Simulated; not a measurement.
**W₁₆C: geometry relaxation (part 1 of 2)**

System: W₁₆C (slab, 17 atoms in the cell).
Method: DFT PBE, scalar-relativistic, plane waves, PAW, PAW set soft_1, no spin polarisation.

The structure derives from an entry of the Crystallography Open Database. The input holds or restrains some coordinates. Forces given for the steps count only the free coordinates. Figures and captions count atoms from 1; the log counts them from 0 in places.

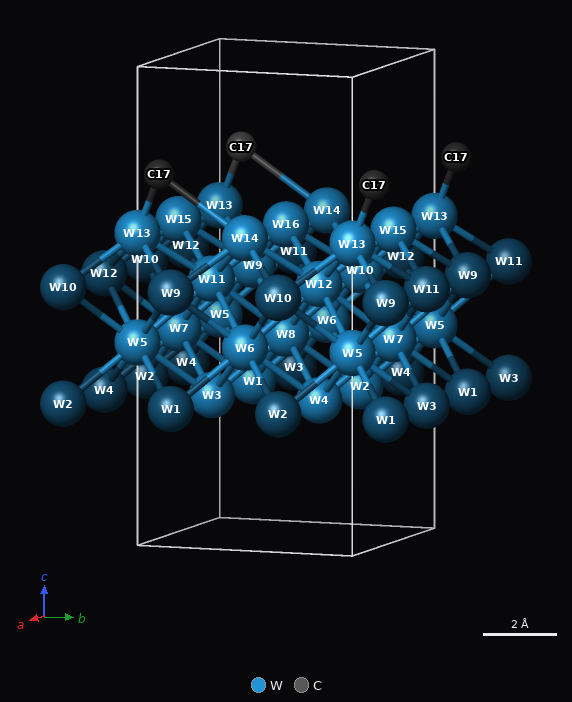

The input geometry (ball-and-stick view of the cell of the calculation, with the vacuum cut short, seen slightly off an axis; neighbours outside the cell are drawn fainter; atoms are numbered from 1 in the order of the input). An atom can appear more than once, as a periodic image.

## Input
```yaml
crystal:
  lattice:
    - [6.3673983413, 0.0, 0.0]
    - [0.0, 6.3673983413, 0.0]
    - [0.0, 0.0, 20.1425775435]
  atoms:
    - { symbol: W, position: [0.25, 0.25, 0.1985843168] }
    - { symbol: W, position: [0.25, 0.75, 0.1985843168] }
    - { symbol: W, position: [0.75, 0.25, 0.1985843168] }
    - { symbol: W, position: [0.75, 0.75, 0.1985843168] }
    - { symbol: W, position: [0.0, 0.0, 0.2776134074] }
    - { symbol: W, position: [0.0, 0.5, 0.2776134074] }
    - { symbol: W, position: [0.5, 0.0, 0.2776134074] }
    - { symbol: W, position: [0.5, 0.5, 0.2776134074] }
    - { symbol: W, position: [0.25, 0.25, 0.3599451791] }
    - { symbol: W, position: [0.25, 0.75, 0.3599451791] }
    - { symbol: W, position: [0.75, 0.25, 0.3599451791] }
    - { symbol: W, position: [0.75, 0.75, 0.3599451791] }
    - { symbol: W, position: [0.0, 0.0, 0.4290700892] }
    - { symbol: W, position: [0.0, 0.5, 0.4290700892] }
    - { symbol: W, position: [0.5, 0.0, 0.4290700892] }
    - { symbol: W, position: [0.5, 0.5, 0.4290700892] }
    - { symbol: C, position: [0.0625, 0.125, 0.5144613454] }
basis:
  ecutwfc: 420
kpoints:
  mp_grid: { grid: [4, 4, 1] }
hamiltonian:
  xc: pbe
  pseudopotentials: { kind: paw, paw: { folder: soft_1 } }
scf:
  occupations: { method: gaussian, width: 0.1 }
output:
  forces: true
  eigenvalues: true
relax:
  adjacent_minimum: "off"
  f_tol: 0.025
  max_steps: 16
  constraints:
    - { sites: [0, 1, 2, 3, 4, 5, 6, 7, 8, 9, 10, 11, 12, 13, 14, 15] }
    - { sites: [16], fix: xy }
efield:
  axis: 3
  dipole_correction: true
  ramp_width: 0.04
```

Command:
```bash
dft run input.yaml --threads 4 --pin off --max-ram 12288MiB --backend cpu --events-out ev --progress --plain --runs-dir out
```

## What the program printed
```
Engine: dft, aarch64-unknown-linux-gnu
Pseudopotentials: kind: paw
Pseudopotential: W, paw, valence charge 14, recommended cutoff 420 eV (normal), [file]
Pseudopotential: C, paw, valence charge 4, recommended cutoff 420 eV (normal), [file]
Functional definition: PBE
  parameter kappa = 0.804
  parameter beta = 0.06672455060314922
  exchange = pbe_x(kappa = kappa, mu = beta*pi^2/3)
  correlation = pbe_c(beta = beta)
Crystal: 17 atoms, lattice volume = 816.656 Å³
Basis set: ecut = 420 eV, 15975 PW (Γ), exchange–correlation on 90×90×270 points (8 copies of the dense FFT grid, shifted against one another)
Bands: 137, of which v1, the nominal top of the filled ones, is band 114 counted from 1 (113 counted from 0)
Symmetry: 1 space group operations
Space group: P1 (ITA 1), of the structure as read, at distance tolerance 9.3e-5 Å
k-points: 10 of 16 (time reversal used)
Non-local potential: W, projectors of the file, l = 0: 3, l = 1: 2, l = 2: 2, l = 3: 1
Non-local potential: C, projectors of the file, l = 0: 2, l = 1: 2, l = 2: 1
PAW form: soft (Blöchl's): semilocal exchange-correlation on the pseudo side does not see the compensation charge
PAW one-centre angular grid: W, 590 points (default); XC on 64 Gauss nodes
PAW one-centre angular grid: C, 110 points (default); XC on 64 Gauss nodes
Initial density: superposition of atomic densities (neutral atoms: chi_scale 0, normalization atom)
Initial wavefunctions: pseudopotential atomic-orbital guess
Functional: x = pbe(κ = 0.804, μ = 0.2195149727645171), c = pbe(β = 0.06672455060314922)
SCF iter   1: F=—  HF=-166415.356837 eV  |F-HF|=—  |Δ(HF+E_count)|=         —  Δρ=5.22e-2  dr2=1.35e2  ethr=3.10e-3  p=-0.000 e·Å  D=-5.70e-7 V/Å  ΔV_dip=0.00 eV  dr2_dipole=2.53e1  V_vac-E_F(+/−)=6.92/6.92 eV  ⟨swp⟩=9.1  Hψ=6800  notcnv=0
efield: sawtooth ramp at fractional position 0.8365 (placed from the atoms, in the widest stretch of the axis that holds none; the zero of the levels goes with the place), width 0.0400; the density the first Hamiltonian is built on has a dipole p = -0.000 e·Å; the dipole correction subtracts the counter field D = -5.70e-7 V/Å, which shifts the + side's vacuum level by +0.00 eV against the − side's; the planar-averaged density in the ramp window peaks in size at 5.2e-7 e/Å³
preconditioner: auto → LDOS  [metal: Δε(μ)=0.041 eV  Ē_g=4.819 eV  σ=0.100 eV  W_gap=0.22  n_scr=138 (ndim 8)  ℏωp=13.0 eV  f_vac=0.556  D(μ)=15.29/eV (n_scr^D=74)  β→1.0]
SCF iter   2: F=—  HF=-166410.614320 eV  |F-HF|=—  |Δ(HF+E_count)|=    4.74e0  Δρ=4.36e-2  dr2=1.46e2  ethr=3.10e-3  p=-0.708 e·Å  D=-1.57e-1 V/Å  ΔV_dip=3.16 eV  dr2_dipole=3.44e1  V_vac-E_F(+/−)=4.73/1.57 eV  ⟨swp⟩=5.8  Hψ=3498  notcnv=0  defer=146
SCF iter   3: F=—  HF=-166402.189205 eV  |F-HF|=—  |Δ(HF+E_count)|=    8.43e0  Δρ=8.91e-3  dr2=3.22e0  ethr=3.10e-3  p=-0.222 e·Å  D=-4.93e-2 V/Å  ΔV_dip=0.99 eV  dr2_dipole=1.91e-1  V_vac-E_F(+/−)=5.68/4.68 eV  ⟨swp⟩=4.4  Hψ=3061  notcnv=0  defer=115
SCF iter   4: F=—  HF=-166401.844379 eV  |F-HF|=—  |Δ(HF+E_count)|=   3.45e-1  Δρ=2.30e-3  dr2=6.72e-2  ethr=1.41e-3  p=-0.253 e·Å  D=-5.62e-2 V/Å  ΔV_dip=1.13 eV  dr2_dipole=7.40e-4  V_vac-E_F(+/−)=5.31/4.18 eV  ⟨swp⟩=3.2  Hψ=1920  notcnv=0  defer=138
SCF iter   5: F=—  HF=-166401.842248 eV  |F-HF|=—  |Δ(HF+E_count)|=   2.13e-3  Δρ=9.97e-4  dr2=1.98e-2  ethr=2.95e-5  p=-0.245 e·Å  D=-5.42e-2 V/Å  ΔV_dip=1.09 eV  dr2_dipole=1.80e-3  V_vac-E_F(+/−)=5.20/4.11 eV  ⟨swp⟩=3.3  Hψ=2887  notcnv=0  defer=137
SCF iter   6: F=—  HF=-166401.841799 eV  |F-HF|=—  |Δ(HF+E_count)|=   4.50e-4  Δρ=3.54e-4  dr2=2.69e-3  ethr=8.67e-6  p=-0.234 e·Å  D=-5.18e-2 V/Å  ΔV_dip=1.04 eV  dr2_dipole=9.55e-6  V_vac-E_F(+/−)=5.17/4.13 eV  ⟨swp⟩=2.1  Hψ=1964  notcnv=0  defer=137
SCF iter   7: F=—  HF=-166401.841810 eV  |F-HF|=—  |Δ(HF+E_count)|=   1.10e-5  Δρ=1.16e-4  dr2=3.70e-4  ethr=1.18e-6  p=-0.228 e·Å  D=-5.05e-2 V/Å  ΔV_dip=1.02 eV  dr2_dipole=2.45e-6  V_vac-E_F(+/−)=5.16/4.14 eV  ⟨swp⟩=2.3  Hψ=1924  notcnv=0  defer=137
SCF iter   8: F=—  HF=-166401.841835 eV  |F-HF|=—  |Δ(HF+E_count)|=   2.58e-5  Δρ=4.77e-5  dr2=5.80e-5  ethr=1.62e-7  p=-0.225 e·Å  D=-4.99e-2 V/Å  ΔV_dip=1.01 eV  dr2_dipole=8.99e-6  V_vac-E_F(+/−)=5.15/4.14 eV  ⟨swp⟩=3.1  Hψ=2255  notcnv=0  defer=137
SCF iter   9: F=-166401.841840 eV  HF=-166401.841841 eV  |F-HF|=3.66e-7  |Δ(HF+E_count)|=   5.45e-6  Δρ=1.44e-5  dr2=3.62e-6  ethr=6.85e-9  p=-0.225 e·Å  D=-4.98e-2 V/Å  ΔV_dip=1.00 eV  dr2_dipole=7.72e-9  V_vac-E_F(+/−)=5.15/4.14 eV  ⟨swp⟩=18.9  Hψ=7775  notcnv=0
SCF 1 converged in 9 iterations: F = -166401.841840 eV  dr2 = 3.62e-6
  greatest PAW one-centre occupation: 0.999 electrons in one spin orbital (limit 2), on the W atom at site 4 (counted from 0), in its partial waves of l = 0
relax step   1: F+E_penalty+E_count = -166401.84184041 eV  Δ(F+E_penalty+E_count) = +0.000e0 eV  max|allowed force component| = 2.224e0 eV/Å  Δτ_max = 0.0000 Å  (9 SCF iters, dr2 threshold 1.56e-5 eV, accepted)
Initial density: handed on by an earlier stage of this run
Initial wavefunctions: those handed on with the density
iter 1 solved again at ethr=1.32e-4 eV; its pass at ethr=3.10e-3 eV (dr2=3.01e-1 eV) is discarded
SCF iter   1: F=—  HF=-166402.021186 eV  |F-HF|=—  |Δ(HF+E_count)|=         —  Δρ=3.68e-3  dr2=3.15e-1  ethr=1.32e-4  p=-0.225 e·Å  D=-4.98e-2 V/Å  ΔV_dip=1.00 eV  dr2_dipole=4.29e-2  V_vac-E_F(+/−)=5.15/4.15 eV  ⟨swp⟩=2.0  Hψ=3783  notcnv=0  defer=123
efield: sawtooth ramp at fractional position 0.8365 (handed on by an earlier solve), width 0.0400; the density the first Hamiltonian is built on has a dipole p = -0.225 e·Å; the dipole correction subtracts the counter field D = -4.98e-2 V/Å, which shifts the + side's vacuum level by +1.00 eV against the − side's; the planar-averaged density in the ramp window peaks in size at 6.5e-6 e/Å³
preconditioner: auto → LDOS  [metal: Δε(μ)=0.029 eV  Ē_g=4.142 eV  σ=0.100 eV  W_gap=0.16  n_scr=138 (ndim 8)  ℏωp=13.0 eV  f_vac=0.565  D(μ)=21.98/eV (n_scr^D=146)  β→1.0]
SCF iter   2: F=—  HF=-166401.998795 eV  |F-HF|=—  |Δ(HF+E_count)|=   2.24e-2  Δρ=2.10e-3  dr2=7.89e-2  ethr=1.32e-4  p=-0.206 e·Å  D=-4.57e-2 V/Å  ΔV_dip=0.92 eV  dr2_dipole=5.93e-3  V_vac-E_F(+/−)=5.06/4.14 eV  ⟨swp⟩=2.6  Hψ=1978  notcnv=0  defer=123
SCF iter   3: F=—  HF=-166401.989369 eV  |F-HF|=—  |Δ(HF+E_count)|=   9.43e-3  Δρ=6.14e-4  dr2=9.56e-3  ethr=3.46e-5  p=-0.204 e·Å  D=-4.52e-2 V/Å  ΔV_dip=0.91 eV  dr2_dipole=1.14e-3  V_vac-E_F(+/−)=5.06/4.15 eV  ⟨swp⟩=2.9  Hψ=2029  notcnv=0  defer=123
SCF iter   4: F=—  HF=-166401.988375 eV  |F-HF|=—  |Δ(HF+E_count)|=   9.95e-4  Δρ=1.50e-4  dr2=7.77e-4  ethr=4.19e-6  p=-0.201 e·Å  D=-4.46e-2 V/Å  ΔV_dip=0.90 eV  dr2_dipole=1.14e-4  V_vac-E_F(+/−)=5.04/4.15 eV  ⟨swp⟩=2.9  Hψ=2013  notcnv=0  defer=123
SCF iter   5: F=-166401.988318 eV  HF=-166401.988323 eV  |F-HF|=5.56e-6  |Δ(HF+E_count)|=   5.18e-5  Δρ=4.23e-5  dr2=2.52e-5  ethr=4.39e-8  p=-0.200 e·Å  D=-4.43e-2 V/Å  ΔV_dip=0.89 eV  dr2_dipole=1.19e-6  V_vac-E_F(+/−)=5.04/4.15 eV  ⟨swp⟩=13.5  Hψ=7018  notcnv=0
SCF 2 converged in 5 iterations: F = -166401.988318 eV  dr2 = 2.52e-5
relax step   2: F+E_penalty+E_count = -166401.98831751 eV  Δ(F+E_penalty+E_count) = -1.465e-1 eV  max|allowed force component| = 4.197e-1 eV/Å  Δτ_max = 0.1057 Å  (5 SCF iters, dr2 threshold 1.00e-4 eV, accepted)
SCF iter   1: F=—  HF=-166401.993929 eV  |F-HF|=—  |Δ(HF+E_count)|=         —  Δρ=7.26e-4  dr2=1.23e-2  ethr=5.56e-5  p=-0.200 e·Å  D=-4.43e-2 V/Å  ΔV_dip=0.89 eV  dr2_dipole=1.45e-3  V_vac-E_F(+/−)=5.04/4.15 eV  ⟨swp⟩=2.0  Hψ=2175  notcnv=0  defer=9
efield: sawtooth ramp at fractional position 0.8365 (handed on by an earlier solve), width 0.0400; the density the first Hamiltonian is built on has a dipole p = -0.200 e·Å; the dipole correction subtracts the counter field D = -4.43e-2 V/Å, which shifts the + side's vacuum level by +0.89 eV against the − side's; the planar-averaged density in the ramp window peaks in size at 6.3e-6 e/Å³
preconditioner: auto → LDOS  [metal: Δε(μ)=0.033 eV  Ē_g=4.137 eV  σ=0.100 eV  W_gap=0.19  n_scr=138 (ndim 8)  ℏωp=13.0 eV  f_vac=0.565  D(μ)=21.61/eV (n_scr^D=138)  β→1.0]
SCF iter   2: F=—  HF=-166401.992885 eV  |F-HF|=—  |Δ(HF+E_count)|=   1.04e-3  Δρ=4.14e-4  dr2=2.37e-3  ethr=5.41e-6  p=-0.195 e·Å  D=-4.32e-2 V/Å  ΔV_dip=0.87 eV  dr2_dipole=6.11e-5  V_vac-E_F(+/−)=5.02/4.15 eV  ⟨swp⟩=2.9  Hψ=2403  notcnv=0  defer=10
SCF iter   3: F=—  HF=-166401.992387 eV  |F-HF|=—  |Δ(HF+E_count)|=   4.98e-4  Δρ=1.19e-4  dr2=3.33e-4  ethr=1.04e-6  p=-0.195 e·Å  D=-4.32e-2 V/Å  ΔV_dip=0.87 eV  dr2_dipole=3.00e-5  V_vac-E_F(+/−)=5.02/4.15 eV  ⟨swp⟩=3.0  Hψ=2568  notcnv=0  defer=10
SCF iter   4: F=—  HF=-166401.992353 eV  |F-HF|=—  |Δ(HF+E_count)|=   3.39e-5  Δρ=3.45e-5  dr2=3.93e-5  ethr=1.46e-7  p=-0.194 e·Å  D=-4.31e-2 V/Å  ΔV_dip=0.87 eV  dr2_dipole=4.25e-6  V_vac-E_F(+/−)=5.01/4.15 eV  ⟨swp⟩=2.3  Hψ=1828  notcnv=0  defer=10
SCF iter   5: F=-166401.992352 eV  HF=-166401.992352 eV  |F-HF|=3.11e-8  |Δ(HF+E_count)|=   6.52e-7  Δρ=9.28e-6  dr2=1.32e-6  ethr=4.83e-9  p=-0.194 e·Å  D=-4.30e-2 V/Å  ΔV_dip=0.87 eV  dr2_dipole=4.59e-8  V_vac-E_F(+/−)=5.01/4.15 eV  ⟨swp⟩=11.9  Hψ=6215  notcnv=0
SCF 3 converged in 5 iterations: F = -166401.992352 eV  dr2 = 1.32e-6
relax step   3: F+E_penalty+E_count = -166401.99235217 eV  Δ(F+E_penalty+E_count) = -4.035e-3 eV  max|allowed force component| = 4.412e-2 eV/Å  Δτ_max = 0.0212 Å  (5 SCF iters, dr2 threshold 1.10e-5 eV, accepted)
SCF iter   1: F=—  HF=-166401.992553 eV  |F-HF|=—  |Δ(HF+E_count)|=         —  Δρ=6.74e-5  dr2=9.27e-5  ethr=4.62e-7  p=-0.194 e·Å  D=-4.30e-2 V/Å  ΔV_dip=0.87 eV  dr2_dipole=1.00e-5  V_vac-E_F(+/−)=5.01/4.15 eV  ⟨swp⟩=2.0  Hψ=2118  notcnv=0
efield: sawtooth ramp at fractional position 0.8365 (handed on by an earlier solve), width 0.0400; the density the first Hamiltonian is built on has a dipole p = -0.194 e·Å; the dipole correction subtracts the counter field D = -4.30e-2 V/Å, which shifts the + side's vacuum level by +0.87 eV against the − side's; the planar-averaged density in the ramp window peaks in size at 6.4e-6 e/Å³
preconditioner: auto → LDOS  [metal: Δε(μ)=0.032 eV  Ē_g=4.135 eV  σ=0.100 eV  W_gap=0.18  n_scr=138 (ndim 8)  ℏωp=13.0 eV  f_vac=0.565  D(μ)=21.58/eV (n_scr^D=138)  β→1.0]
SCF iter   2: F=—  HF=-166401.992398 eV  |F-HF|=—  |Δ(HF+E_count)|=   1.55e-4  Δρ=3.73e-5  dr2=1.96e-5  ethr=4.06e-8  p=-0.194 e·Å  D=-4.31e-2 V/Å  ΔV_dip=0.87 eV  dr2_dipole=7.02e-7  V_vac-E_F(+/−)=5.01/4.15 eV  ⟨swp⟩=2.9  Hψ=2759  notcnv=0
SCF iter   3: F=—  HF=-166401.992397 eV  |F-HF|=—  |Δ(HF+E_count)|=   1.11e-6  Δρ=8.69e-6  dr2=1.77e-6  ethr=8.58e-9  p=-0.194 e·Å  D=-4.31e-2 V/Å  ΔV_dip=0.87 eV  dr2_dipole=1.85e-7  V_vac-E_F(+/−)=5.01/4.15 eV  ⟨swp⟩=3.0  Hψ=2567  notcnv=0
SCF iter   4: F=—  HF=-166401.992397 eV  |F-HF|=—  |Δ(HF+E_count)|=   6.18e-8  Δρ=2.15e-6  dr2=1.61e-7  ethr=7.75e-10  p=-0.194 e·Å  D=-4.31e-2 V/Å  ΔV_dip=0.87 eV  dr2_dipole=1.98e-8  V_vac-E_F(+/−)=5.01/4.15 eV  ⟨swp⟩=2.3  Hψ=1836  notcnv=0
SCF iter   5: F=-166401.992397 eV  HF=-166401.992397 eV  |F-HF|=4.66e-9  |Δ(HF+E_count)|=   4.25e-8  Δρ=7.28e-7  dr2=8.82e-9  ethr=4.39e-11  p=-0.194 e·Å  D=-4.31e-2 V/Å  ΔV_dip=0.87 eV  dr2_dipole=1.20e-9  V_vac-E_F(+/−)=5.01/4.15 eV  ⟨swp⟩=8.2  Hψ=5279  notcnv=0
SCF 4 converged in 5 iterations: F = -166401.992397 eV  dr2 = 8.82e-9
relax step   4: F+E_penalty+E_count = -166401.99239726 eV  Δ(F+E_penalty+E_count) = -4.509e-5 eV  max|allowed force component| = 5.141e-4 eV/Å  Δτ_max = 0.0020 Å  (5 SCF iters, accepted)
```

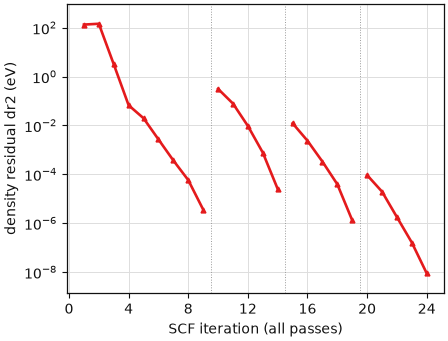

Convergence of the self-consistent field: density residual dr2 against the SCF iteration. The dotted lines part the SCF passes of the relaxation: geometry steps, rejected trials and re-solves on a re-selected basis. The passes take 9, 5, 5 and 5 iterations.

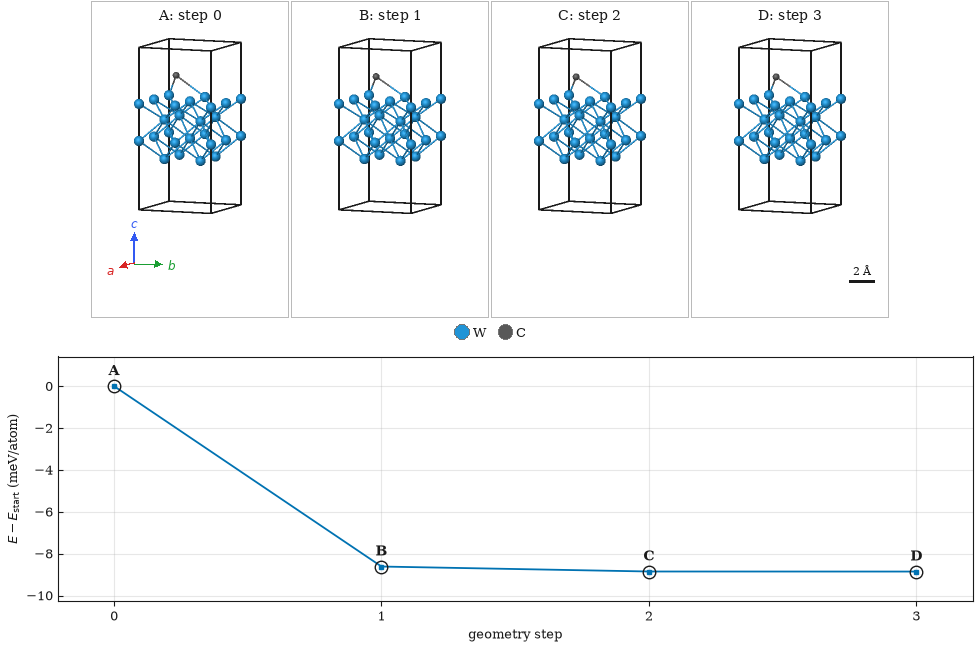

Frames of the restrained relaxation (ball-and-stick view of the cell of the calculation, with the vacuum cut short, seen slightly off an axis) above the curves, on which the letters mark them (the first geometry is step 0 here and step 1 in the log).

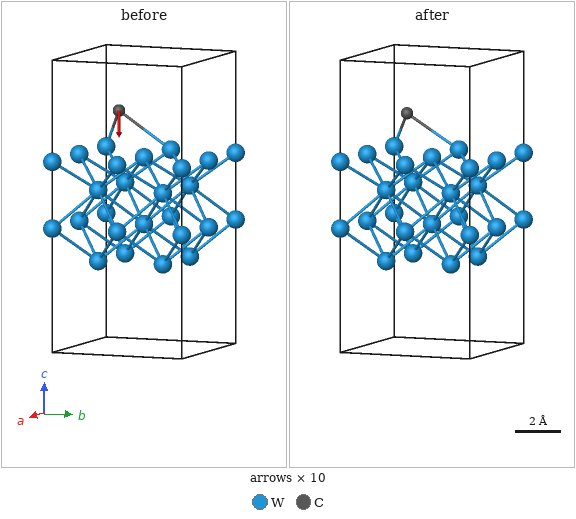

Before (left) and after (right) the restrained relaxation, at one scale (ball-and-stick view of the cell of the calculation, with the vacuum cut short, seen slightly off an axis). The red arrows give the displacements, magnified 10 times. The largest move is that of C17, 0.12 Å. W stays in place. The lattice vectors keep their values. Among the contacts that change: W13–C17 1.937 → 1.826 Å, W14–C17 2.970 → 2.899 Å. Among the angles that change: W13–C17–W14 77.8° → 81.3°. Over 3 geometry steps the energy falls by 8.9 meV per atom. The largest force component goes from 2.2 to 0.00051 eV/Å. (Atoms are counted from 1 in the order of the input.)

```
SCF converged after 5 iterations
Free energy (F): -166401.992397 eV
Harris-Foulkes:  -166401.992397 eV  (|F-HF|=4.66e-9)
Internal energy: -166401.884496 eV  (E = F + TS)
E sigma→0 (E₀):  -166401.938446 eV
Entropy (-TS):   -0.107902 eV (-6.347 meV/atom)
Fermi energy:    3.952867 eV
Dipole field:    D = -0.043046 V/Å  (p = -0.194272 e·Å, saw-weighted, corrected)
Work function:   Φ+ = 5.0130 eV   Φ− = 4.1459 eV
Levels:          The Fermi level and band energies are counted from a zero that moves with the ramp; work functions are not
--- Per-component energies (eV) ---
  E_band       = -5369.369553
  E_kinetic    = 6790.790761
  E_local      = -191530.740957  (includes V_loc(G=0)·N_el)
  E_nonlocal   = -370.765029
  E_hartree    = 93035.993366
  E_xc         = -4299.581715
  E_vxc        = -3718.288379  (∫ρ·V_xc dr)
  E_paw        = -137343.762808  (= ΣΔE_a)
  E_vpaw       = -2605.077281  (= ΣTr[D̂ρ^β])
  E_aug_tail   = 0.002419  (compensation charges beyond the density's cutoff)
  E_efield     = 0.004181  (sawtooth field / dipole correction)
  E_vefield    = -7.276877  (∫n·V_field dr)
  E_ewald      = 67316.175287
  E_smearing   = -0.107902  (= −TS)
  E_closure    = 0.000000  (closes the sum)
  Σ components = -166401.992397   (vs F -166401.992397, Δ=0.00e0)
```

Cost: a run of the PBE relaxation behind this (17 atoms in its input) took 2.1 min of wall time on 4 threads of Arm Neoverse V1, with a peak memory of 2.6 GiB. The host was shared, so the time is rough. The program was a development build.
